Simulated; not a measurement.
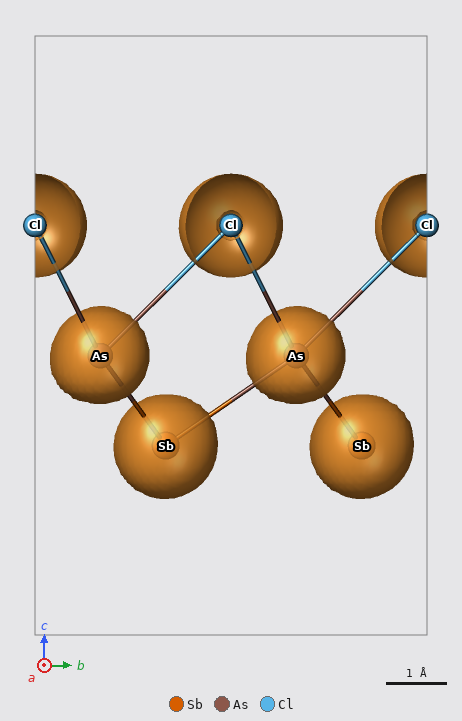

SbAsCl (slab). Isosurface of the valence pseudo-density at 0.8 e/Å³ (orange), seen along the a axis. Sticks mark near contacts.

Not relaxed (largest force 1.2 eV/Å); the program warned that a starting moment wasn't kept; spin-polarised, but the moments vanished.

Method: DFT PBE+D3(BJ), scalar-relativistic, plane waves, PAW.

Core electrons are frozen (PAW), and the valence fields are smoothed inside the atomic spheres.

How is the density connected at this value?

Answer. At this value the density breaks into separate islands; it holds about 65 % of the electrons treated as valence (semicore included). It bridges none of the near contacts. It is pinched off along the shortest Sb–As (2.68 Å) and As–Cl (3.12 Å) contacts. On the grid the lowest density along these lines, outside the cores, is 0.43 e/Å³ (Sb–As, 2.68 Å) and 0.14 e/Å³ (As–Cl, 3.12 Å).

Time and hardware: the PBE+D3(BJ) single point behind this (3 atoms in its input) took 16 s of wall time on one thread of Intel Xeon 6975P-C (Granite Rapids), with a peak memory of 0.5 GiB. The host was shared with other jobs. The program was a development build.
